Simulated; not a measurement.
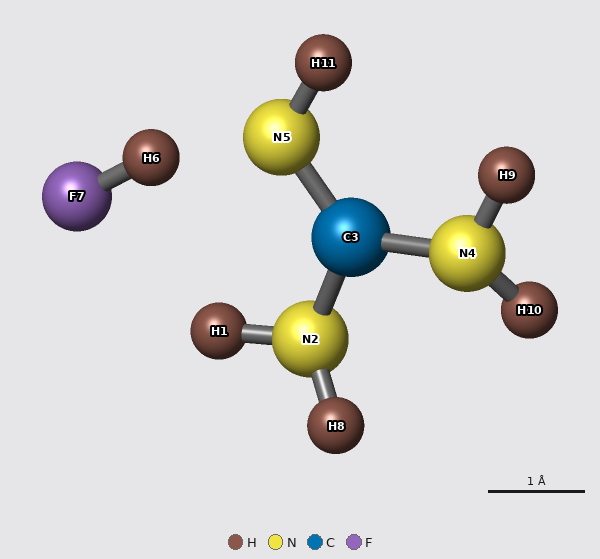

*The input geometry (ball-and-stick view, seen at a tilt; atoms are numbered from 1 in the order of the input).*

Bond lengths as drawn: C–N 1.29 to 1.37 Å, F–H 0.99 Å and H–N 1.01 Å.

## CH6FN3: nudged elastic band

- system: CH6FN3
- method: RKS PBE0-D4/def2-SVP

Figures and captions count atoms from 1; the log counts them from 0 in places.

**Input**
```yaml
crystal:
  periodic: [false, false, false]
  atoms:
    - {symbol: H, position_ang: [0.428222, -1.590626, 0.525298]}
    - {symbol: N, position_ang: [0.351127, -1.113886, -0.365867]}
    - {symbol: C, position_ang: [-0.036073, 0.188190, -0.257092]}
    - {symbol: N, position_ang: [0.037353, 0.907942, -1.423642]}
    - {symbol: N, position_ang: [-0.420285, 0.647523, 0.880928]}
    - {symbol: H, position_ang: [-0.190545, -0.348552, 2.001694]}
    - {symbol: F, position_ang: [0.056849, -1.167657, 2.506808]}
    - {symbol: H, position_ang: [1.077571, -1.317089, -1.030914]}
    - {symbol: H, position_ang: [-0.393110, 1.816304, -1.411765]}
    - {symbol: H, position_ang: [-0.115772, 0.393301, -2.275406]}
    - {symbol: H, position_ang: [-0.795437, 1.584749, 0.850058]}
basis:
  gaussian: {orbitals: def2-SVP}
hamiltonian: {xc: pbe0, dispersion: d4}
neb:
  images: 5
  climbing: true
  max_iterations: 40
  initial_path: idpp
  final_atoms:
    - {symbol: H, position_ang: [0.469063, -1.608023, 1.165871]}
    - {symbol: N, position_ang: [0.468912, -1.045415, -0.242904]}
    - {symbol: C, position_ang: [-0.013176, 0.145993, -0.285044]}
    - {symbol: N, position_ang: [0.002610, 0.973882, -1.379772]}
    - {symbol: N, position_ang: [-0.590913, 0.682604, 0.826480]}
    - {symbol: H, position_ang: [-0.468712, 0.119148, 1.660208]}
    - {symbol: F, position_ang: [0.341144, -1.712089, 2.145638]}
    - {symbol: H, position_ang: [0.773918, -1.406362, -1.135472]}
    - {symbol: H, position_ang: [-0.761982, 1.624314, -1.458213]}
    - {symbol: H, position_ang: [0.271006, 0.551064, -2.251477]}
    - {symbol: H, position_ang: [-0.491969, 1.675085, 0.954784]}
```

Hardware: 4 threads of Oxide Virtual Turin-like, 27 GiB of memory available, shared host.

Launch command:
```bash
dft run in.yaml --threads 4 --pin off --events-out ev --progress --plain --max-ram 9574MiB
```

**Output**
```
Functional definition: PBE0
  name "PBE0"
  cite "Adamo & Barone, J. Chem. Phys. 110, 6158 (1999) doi:10.1063/1.478522"
  cite "Perdew, Burke & Ernzerhof, Phys. Rev. Lett. 77, 3865 (1996) doi:10.1103/PhysRevLett.77.3865"
  parent pbe
  parameter a = 0.25
  parameter kappa = 0.804
  parameter beta = 0.06672455060314922
  exchange = (1 - a)*pbe_x(kappa = kappa, mu = beta*pi^2/3) + a*exact_x
  correlation = pbe_c(beta = beta)
1122 factors; integrals over basis functions are off by at most 5.4e-4 eV
mean field evaluation 1: about -8299.0746 eV, gradient 6.6e1 eV
mean field evaluation 2: about -8296.8091 eV, gradient 7.4e1 eV
mean field evaluation 4: about -8307.1657 eV, gradient 2.7e0 eV
mean field evaluation 8: about -8307.2224 eV, gradient 9.7e-2 eV
mean field evaluation 16: about -8307.2224 eV, gradient 2.8e-5 eV
mean field -8307.22238424 eV, -305.2847917832 hartree, gradient 2.8e-5 eV, S^2 0.000000; 0 other end points of the search recorded, 0 dependent functions left out
the calculation of the forces begins
reference -8307.22240556 eV, -305.2847925668 hartree; 21, 21 occupied and 79, 79 virtual orbitals, 1122 factors
1124 factors; integrals over basis functions are off by at most 1.2e-3 eV
mean field evaluation 32: about -8307.2224 eV, gradient 3.7e-5 eV
mean field -8307.22237201 eV, -305.2847913337 hartree, gradient 3.7e-5 eV, S^2 0.000000; 0 other end points of the search recorded, 0 dependent functions left out
[... from here on the field's lines of each further geometry are left out, up to the last ...]
WARN: NEB end point (image 0): max|allowed force component| = 3.699e-1 eV/Å (the criterion of neb.relax_end_points is 1.000e-2). That is over neb.f_tol: it is no minimum, so the barrier can be far off. Relax it first
WARN: NEB end point (image 6): max|allowed force component| = 2.978e-1 eV/Å (the criterion of neb.relax_end_points is 1.000e-2). That is over neb.f_tol: it is no minimum, so the barrier can be far off. Relax it first
NEB iter   1: max|band force component| = 3.057e0 eV/Å  barrier→ = 1.0907 eV  barrier← = 1.0907 eV  Δτ_max = 0.2000 Å  (189 SCF iters)
NEB iter   2: max|band force component| = 1.228e0 eV/Å  barrier→ = 0.2977 eV  barrier← = 0.2977 eV  Δτ_max = 0.0737 Å  (147 SCF iters)
NEB iter   3: max|band force component| = 6.339e-1 eV/Å  barrier→ = 0.2566 eV  barrier← = 0.2566 eV  Δτ_max = 0.0373 Å  (150 SCF iters)
NEB iter   4: max|band force component| = 3.694e-1 eV/Å  barrier→ = 0.2373 eV  barrier← = 0.2373 eV  CI = image 3  Δτ_max = 0.0809 Å  (151 SCF iters)
NEB iter   5: max|band force component| = 3.587e-1 eV/Å  barrier→ = 0.2356 eV  barrier← = 0.2356 eV  CI = image 3  Δτ_max = 0.0318 Å  (149 SCF iters)
NEB iter   6: max|band force component| = 1.532e-1 eV/Å  barrier→ = 0.2326 eV  barrier← = 0.2326 eV  CI = image 3  Δτ_max = 0.0312 Å  (151 SCF iters)
NEB iter   7: max|band force component| = 1.827e-1 eV/Å  barrier→ = 0.2320 eV  barrier← = 0.2320 eV  CI = image 3  Δτ_max = 0.0154 Å  (137 SCF iters)
NEB iter   8: max|band force component| = 6.564e-2 eV/Å  barrier→ = 0.2316 eV  barrier← = 0.2316 eV  CI = image 3  Δτ_max = 0.0091 Å  (152 SCF iters)
the calculation of the forces begins
reference -8307.23558096 eV, -305.2852767537 hartree; 21, 21 occupied and 79, 79 virtual orbitals, 1124 factors
these checks for a lower state are left out or cut short: stability, starts, cluster_reference, orbital_swaps, neighbouring_geometries, increment
1124 factors; integrals over basis functions are off by at most 1.2e-3 eV
mean field -8307.23237209 eV, -305.2851588301 hartree, gradient 2.4e-6 eV, S^2 0.000000; 0 other end points of the search recorded, 0 dependent functions left out
the calculation of the forces begins
reference -8307.23239359 eV, -305.2851596202 hartree; 21, 21 occupied and 79, 79 virtual orbitals, 1124 factors
NEB iter   9: max|band force component| = 3.624e-2 eV/Å  barrier→ = 0.2315 eV  barrier← = 0.2314 eV  CI = image 3  CI's point: of a kind that is not told: the force calls were inconclusive, a negative curvature could not be distinguished from the path's own, the only one lies far off the path, or fixed occupations may fill a level only in part  Δτ_max = 0.0000 Å  (985 SCF iters)
```

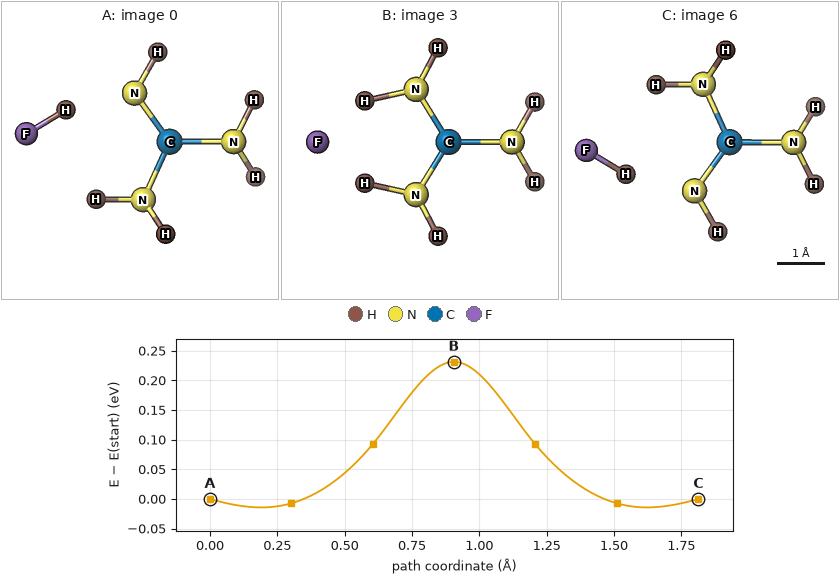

*Images of the last band (counted from 0; ball-and-stick, seen on its broad side) above the energy along the path; the line is a cubic interpolation that uses the forces.*

The highest image is number 3, 0.231 eV above the start and 0.231 eV above the end (the climbing image); start and end have the same energy. The path is 1.81 Å long. The band converged in 9 iterations. The end points carry forces over 0.1 eV/Å, so they aren't fully relaxed minima and the barriers are approximate.

```
Total energy: -8307.13398171 eV, -305.2815430500 hartree
Atom 0 at     0.416090    -1.477924     0.832086 Å, force    -0.000117     0.002331    -0.004923 eV/Å
Atom 1 at     0.438928    -1.090580    -0.227829 Å, force     0.006435    -0.020204    -0.003414 eV/Å
Atom 2 at    -0.002969     0.156601    -0.242011 Å, force     0.009095     0.004119     0.000941 eV/Å
Atom 3 at     0.011442     0.906827    -1.379386 Å, force    -0.000616     0.005605    -0.008966 eV/Å
Atom 4 at    -0.434616     0.648353     0.908115 Å, force    -0.008964     0.010959     0.015733 eV/Å
Atom 5 at    -0.268110    -0.115958     1.721737 Å, force    -0.000665     0.003180    -0.003741 eV/Å
Atom 6 at     0.140837    -1.326860     2.139616 Å, force    -0.000350    -0.002572     0.002898 eV/Å
Atom 7 at     0.835220    -1.504147    -1.058106 Å, force    -0.008052     0.013135     0.005558 eV/Å
Atom 8 at    -0.534583     1.756177    -1.404519 Å, force     0.003747    -0.011131    -0.002374 eV/Å
Atom 9 at     0.127593     0.437300    -2.266078 Å, force    -0.004918     0.006216     0.008949 eV/Å
Atom 10 at    -0.729932     1.610411     0.976474 Å, force     0.004406    -0.011637    -0.010662 eV/Å
Dipole moment:    -0.141402     0.751680    -1.259358 e Å
```

**The last band as extended XYZ (Å, eV, eV/Å)**
```
11
Properties=species:S:1:pos:R:3:forces:R:3 image=0 energy=-8307.36541
H     0.4282   -1.5906    0.5253   -0.0399  -0.0625   0.3699
N     0.3511   -1.1139   -0.3659   -0.1369   0.0189  -0.0865
C    -0.0361    0.1882   -0.2571    0.0855  -0.0935  -0.1155
N     0.0374    0.9079   -1.4236    0.0980  -0.0342   0.1541
N    -0.4203    0.6475    0.8809   -0.0326  -0.0203   0.2069
H    -0.1905   -0.3486    2.0017    0.0431  -0.1936   0.1614
F     0.0568   -1.1677    2.5068    0.0004   0.1011  -0.2274
H     1.0776   -1.3171   -1.0309    0.1971  -0.0725  -0.1840
H    -0.3931    1.8163   -1.4118   -0.1026   0.2605  -0.0255
H    -0.1158    0.3933   -2.2754   -0.0264  -0.1230  -0.2437
H    -0.7954    1.5847    0.8501   -0.0856   0.2192  -0.0098
11
Properties=species:S:1:pos:R:3:forces:R:3 image=1 energy=-8307.37273
H     0.4386   -1.5398    0.6183   -0.0199  -0.0088  -0.0480
N     0.3485   -1.1027   -0.3056   -0.0241  -0.0279  -0.0195
C    -0.0391    0.1980   -0.2397   -0.0044   0.0150   0.0108
N     0.0370    0.9166   -1.4065    0.0068   0.0052  -0.0265
N    -0.4402    0.6742    0.8952    0.0069   0.0046  -0.0122
H    -0.1944   -0.3521    1.9549    0.0038  -0.0292   0.0520
F     0.0926   -1.2143    2.3737    0.0009   0.0025   0.0651
H     0.9747   -1.3989   -1.0392    0.0486   0.0423   0.0018
H    -0.4781    1.7856   -1.4382    0.0316   0.0153   0.0009
H     0.0336    0.4023   -2.2774   -0.0412  -0.0205   0.0001
H    -0.7733    1.6314    0.8645   -0.0090   0.0015  -0.0245
11
Properties=species:S:1:pos:R:3:forces:R:3 image=2 energy=-8307.27318
H     0.4483   -1.5025    0.7077    0.0527  -0.0528  -0.2683
N     0.4209   -1.0832   -0.2487   -0.0372  -0.0227  -0.0495
C    -0.0179    0.1876   -0.2315   -0.0397   0.0945   0.0052
N     0.0243    0.9129   -1.3903    0.0190   0.0218  -0.0192
N    -0.4417    0.6663    0.9039    0.0181   0.0206   0.0249
H    -0.2238   -0.2786    1.8381    0.0914  -0.3283   0.2332
F     0.0889   -1.2250    2.2469   -0.1187   0.2112   0.2329
H     0.8644   -1.4891   -1.0559    0.0367   0.0381  -0.0040
H    -0.5317    1.7557   -1.4218    0.0227   0.0021  -0.0369
H     0.1169    0.4271   -2.2711   -0.0270  -0.0244   0.0002
H    -0.7487    1.6292    0.9228   -0.0178   0.0398  -0.1184
11
Properties=species:S:1:pos:R:3:forces:R:3 image=3 energy=-8307.13396
H     0.4161   -1.4779    0.8321   -0.0001   0.0023  -0.0049
N     0.4389   -1.0906   -0.2278    0.0064  -0.0202  -0.0034
C    -0.0030    0.1566   -0.2420    0.0091   0.0041   0.0009
N     0.0114    0.9068   -1.3794   -0.0006   0.0056  -0.0090
N    -0.4346    0.6484    0.9081   -0.0090   0.0110   0.0157
H    -0.2681   -0.1160    1.7217   -0.0007   0.0032  -0.0037
F     0.1408   -1.3269    2.1396   -0.0003  -0.0026   0.0029
H     0.8352   -1.5041   -1.0581   -0.0081   0.0131   0.0056
H    -0.5346    1.7562   -1.4045    0.0037  -0.0111  -0.0024
H     0.1276    0.4373   -2.2661   -0.0049   0.0062   0.0089
H    -0.7299    1.6104    0.9765    0.0044  -0.0116  -0.0107
11
Properties=species:S:1:pos:R:3:forces:R:3 image=4 energy=-8307.27342
H     0.3952   -1.5110    1.0334   -0.0412  -0.0647   0.4067
N     0.4433   -1.0949   -0.2465    0.0344  -0.0115   0.0006
C     0.0094    0.1336   -0.2667    0.0326  -0.0467  -0.0873
N     0.0197    0.9217   -1.3845    0.0179   0.0233  -0.0201
N    -0.4505    0.6527    0.8851   -0.0594   0.0209  -0.0228
H    -0.3089    0.0050    1.6922   -0.0990   0.2490  -0.0673
F     0.2072   -1.4614    2.0928    0.1337  -0.2910  -0.0973
H     0.8122   -1.4772   -1.1065   -0.0356   0.0743  -0.0942
H    -0.5502    1.7557   -1.4032   -0.0326  -0.0127   0.0085
H     0.1226    0.4526   -2.2731    0.0026   0.0420  -0.0099
H    -0.7000    1.6234    0.9771    0.0467   0.0171  -0.0168
11
Properties=species:S:1:pos:R:3:forces:R:3 image=5 energy=-8307.37274
H     0.4174   -1.5702    1.1591    0.0056  -0.0317   0.0552
N     0.4456   -1.0887   -0.2564    0.0111   0.0153  -0.0035
C    -0.0011    0.1259   -0.2868   -0.0170  -0.0251  -0.0201
N     0.0248    0.9415   -1.3903    0.0033   0.0275  -0.0134
N    -0.5357    0.6571    0.8438   -0.0334   0.0094   0.0055
H    -0.3737    0.0756    1.6735   -0.0370   0.0270  -0.0236
F     0.2664   -1.5595    2.1484    0.0273  -0.0502   0.0232
H     0.7729   -1.4472   -1.1467   -0.0137   0.0142  -0.0154
H    -0.6262    1.7150   -1.4197   -0.0391  -0.0224   0.0009
H     0.1716    0.4916   -2.2834    0.0323   0.0155   0.0029
H    -0.5620    1.6591    0.9585    0.0605   0.0206  -0.0117
11
Properties=species:S:1:pos:R:3:forces:R:3 image=6 energy=-8307.36540
H     0.4410   -1.6090    1.1754   -0.0195  -0.0622   0.2453
N     0.4373   -1.0600   -0.2387    0.0448  -0.1776   0.1084
C    -0.0130    0.1436   -0.2863   -0.0473   0.1573   0.0485
N     0.0106    0.9604   -1.3892    0.1111  -0.0533   0.1353
N    -0.5613    0.7061    0.8274   -0.1157  -0.0215  -0.1099
H    -0.4433    0.1475    1.6649    0.0794  -0.2978   0.2119
F     0.3233   -1.7003    2.1577   -0.0299   0.1577  -0.1880
H     0.7206   -1.4375   -1.1316    0.0683  -0.0854  -0.2110
H    -0.7372    1.6305   -1.4640   -0.1869   0.1967  -0.0331
H     0.2559    0.5222   -2.2601    0.0727  -0.0892  -0.2528
H    -0.4340    1.6967    0.9446    0.0229   0.2752   0.0454
```

**Results in brief**

- outcome: converged
- barrier, forward: 0.232 eV
- barrier, backward: 0.231 eV
- dipole moment (one image of the band): 7.08 D
- wall time: 93 s (CPU time 5.2 min)
- peak memory: 0.49 GiB
